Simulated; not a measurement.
# C3H4F4O: a spread of methods and bases, part 2 of 2

Gaussian basis; the settings change from run to run.

## Step 9: wB97M-V/def2-mTZVP

The input, in.yaml:

```yaml
crystal:
  periodic: [false, false, false]
  atoms:
    - {symbol: F, position_ang: [-1.028700, -2.202186, 0.447916]}
    - {symbol: C, position_ang: [-0.766351, -1.141158, 1.276263]}
    - {symbol: O, position_ang: [0.223426, -0.339066, 0.733540]}
    - {symbol: C, position_ang: [-0.154629, 0.382314, -0.369686]}
    - {symbol: F, position_ang: [-0.956148, 1.438897, -0.004376]}
    - {symbol: C, position_ang: [1.086605, 0.953715, -1.039562]}
    - {symbol: F, position_ang: [1.793872, -0.056160, -1.588998]}
    - {symbol: F, position_ang: [1.864720, 1.581878, -0.141050]}
    - {symbol: H, position_ang: [-0.374563, -1.522721, 2.218534]}
    - {symbol: H, position_ang: [-1.702097, -0.591273, 1.413687]}
    - {symbol: H, position_ang: [-0.718121, -0.223865, -1.087605]}
    - {symbol: H, position_ang: [0.808886, 1.664427, -1.824664]}
basis:
  gaussian: {orbitals: def2-mTZVP}
hamiltonian: {xc: {name: wB97M-V}}
```

Command:

```sh
$ dft run in.yaml --threads 4 --pin off --events-out ev --progress --plain --max-ram 11315MiB
```

The program printed:

```text
Functional definition: wB97M-V
  name "wB97M-V"
  cite "Mardirossian & Head-Gordon, J. Chem. Phys. 144, 214110 (2016) doi:10.1063/1.4952647"
  cite "Becke, J. Chem. Phys. 107, 8554 (1997) doi:10.1063/1.475007"
  cite "Vydrov & Van Voorhis, J. Chem. Phys. 133, 244103 (2010) doi:10.1063/1.3521275"
  # Of w^i u^j: cxij and so on, Table III.
  parameter omega = 0.3/bohr
  parameter cx = 0.15
  parameter cx01 = 1.007
  parameter cx10 = 0.259
  parameter css00 = 0.443
  parameter css04 = -1.437
  parameter css10 = -4.535
  parameter css20 = -3.390
  parameter css43 = 4.278
  parameter cos00 = 1.000
  parameter cos10 = 1.358
  parameter cos20 = 2.924
  parameter cos21 = -8.812
  parameter cos60 = -1.390
  parameter cos61 = 9.142
  parameter b = 6.0
  parameter c = 0.01
  gx(w, u) = 1 - cx + cx01*u + cx10*w
  gss(w, u) = css00 + css04*u^4 + css10*w + css20*w^2 + css43*w^4*u^3
  gos(w, u) = cos00 + cos10*w + (cos20 + cos21*u)*w^2 + (cos60 + cos61*u)*w^6
  exchange = spin_sum(e_x_unif_sr(omega)*gx(b97_w, b97_u_x)) + cx*exact_x_sr(omega) + exact_x_lr(omega)
  correlation = spin_sum(e_c_pw_mod_same_spin*gss(b97_w, b97_u_same))
      + integral(e_c_pw_mod_opposite_spin*gos(b97_w_opposite, b97_u_opposite)) + vv10(b, c)
1452 factors; their error is unknown
361 factors; integrals over basis functions are off by at most 7.1e-6 eV
mean field evaluation 1: about -16088.6399 eV, gradient 4.9e1 eV
mean field evaluation 2: about -16089.0461 eV, gradient 5.1e1 eV
mean field evaluation 4: about -16092.3021 eV, gradient 1.2e0 eV
mean field evaluation 8: about -16092.3156 eV, gradient 3.0e-2 eV
mean field evaluation 16: about -16092.2930 eV, gradient 1.8e-4 eV
mean field -16092.29303620 eV, -591.3808613325 hartree, gradient 1.5e-5 eV, S^2 0.000000; 0 other end points of the search recorded, 0 dependent functions left out
reference -16092.29307715 eV, -591.3808628372 hartree; 33, 33 occupied and 136, 136 virtual orbitals, 1452 factors
Total energy: -16092.29307715 eV, -591.3808628372 hartree
```

It took 8.5 s on 4 threads of Arm Neoverse V1, shared host; peak memory 0.58 GiB.

## Step 10: wB97M-V/def2-SVP

This run has unrestricted orbitals.

in.yaml, as its differences from that of step 9:

```diff
@@ -16,3 +16,4 @@
 basis:
-  gaussian: {orbitals: def2-mTZVP}
+  gaussian: {orbitals: def2-SVP}
+magnetization: {spin_polarized: true, initial_magnetization: 0}
 hamiltonian: {xc: {name: wB97M-V}}
```

The command is unchanged.

The program printed:

```text
Functional definition: wB97M-V
  name "wB97M-V"
  cite "Mardirossian & Head-Gordon, J. Chem. Phys. 144, 214110 (2016) doi:10.1063/1.4952647"
  cite "Becke, J. Chem. Phys. 107, 8554 (1997) doi:10.1063/1.475007"
  cite "Vydrov & Van Voorhis, J. Chem. Phys. 133, 244103 (2010) doi:10.1063/1.3521275"
  # Of w^i u^j: cxij and so on, Table III.
  parameter omega = 0.3/bohr
  parameter cx = 0.15
  parameter cx01 = 1.007
  parameter cx10 = 0.259
  parameter css00 = 0.443
  parameter css04 = -1.437
  parameter css10 = -4.535
  parameter css20 = -3.390
  parameter css43 = 4.278
  parameter cos00 = 1.000
  parameter cos10 = 1.358
  parameter cos20 = 2.924
  parameter cos21 = -8.812
  parameter cos60 = -1.390
  parameter cos61 = 9.142
  parameter b = 6.0
  parameter c = 0.01
  gx(w, u) = 1 - cx + cx01*u + cx10*w
  gss(w, u) = css00 + css04*u^4 + css10*w + css20*w^2 + css43*w^4*u^3
  gos(w, u) = cos00 + cos10*w + (cos20 + cos21*u)*w^2 + (cos60 + cos61*u)*w^6
  exchange = spin_sum(e_x_unif_sr(omega)*gx(b97_w, b97_u_x)) + cx*exact_x_sr(omega) + exact_x_lr(omega)
  correlation = spin_sum(e_c_pw_mod_same_spin*gss(b97_w, b97_u_same))
      + integral(e_c_pw_mod_opposite_spin*gos(b97_w_opposite, b97_u_opposite)) + vv10(b, c)
1287 factors; integrals over basis functions are off by at most 1.1e-3 eV
280 factors; integrals over basis functions are off by at most 5.7e-6 eV
mean field evaluation 1: about -16069.7192 eV, gradient 3.2e1 eV
mean field evaluation 2: about -16070.2245 eV, gradient 3.1e1 eV
mean field evaluation 4: about -16073.0138 eV, gradient 5.9e-1 eV
mean field evaluation 8: about -16073.2543 eV, gradient 7.4e-2 eV
mean field evaluation 16: about -16073.2543 eV, gradient 5.6e-5 eV
mean field -16073.25432237 eV, -590.6812015041 hartree, gradient 5.6e-5 eV, S^2 0.000000; 0 other end points of the search recorded, 0 dependent functions left out
reference -16073.25435481 eV, -590.6812026962 hartree; 33, 33 occupied and 99, 99 virtual orbitals, 1287 factors
Total energy: -16073.25435481 eV, -590.6812026962 hartree
```

Run time: 12 s. Hardware: 4 threads of Arm Neoverse V1, shared host; peak memory 0.78 GiB.

⟨S²⟩ 0.000.

## Step 11: The runs in one table

| level | charge | multiplicity | geometry | functions | energy (eV) | time |
| --- | --- | --- | --- | --- | --- | --- |
| wB97X/def2-mTZVPP | 0 | 1 | relaxed | 197 | -16093.276 | 8.5 s |
| HF/def2-mTZVPP | 0 | 3 | scaled | 197 | -16010.005 | 1.7 min |
| SPW92/def2-TZVPD | 0 | 1 | relaxed | 347 | -15985.251 | 35 s |
| RPA/STO-3G | 0 | 1 | relaxed | 44 | -15805.468 | 0.3 s |
| wB97X-V/x2c-TZVPPall | 1 | 2 | relaxed | 304 | -16092.293 | 100 s |
| r2SCAN0/def2-TZVP | 0 | 1 | relaxed | 272 | -16087.953 | 41 s |
| r2SCANh/def2-TZVP | 0 | 1 | relaxed | 272 | -16089.207 | 38 s |
| wB97M-V/def2-mTZVP | 0 | 1 | relaxed | 169 | -16092.293 | 8.5 s |
| wB97M-V/def2-SVP | 0 | 1 | relaxed | 132 | -16073.254 | 12 s |

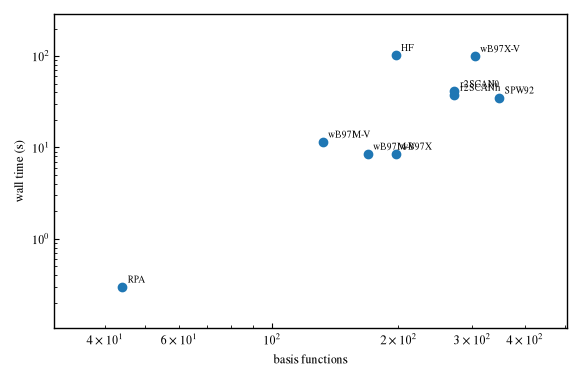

Wall time against the number of basis functions (shared host).

## Step 12: Results

What follows sums up all 2 parts.

```
                                         quantity                    value
                                             runs                        9
                                         quickest        RPA/STO-3G, 0.3 s
                                          slowest  HF/def2-mTZVPP, 1.7 min
spread of total energies, same state and geometry                 287.8 eV
                  dipole, same state and geometry           1.61 to 1.70 D
```

Run time spans a factor of 341, from RPA/STO-3G to HF/def2-mTZVPP. The jobs differ in tasks and options as well as level. The totals spread over 288 eV; they can't be compared across methods or bases. At the PBE0-D4/def2-TZVP geometry and in the same state, the sound runs without point charges leave forces up to 0.37 eV/Å (wB97X/def2-mTZVPP). At that geometry and state the dipole changes by 6 % between the lowest and highest value.
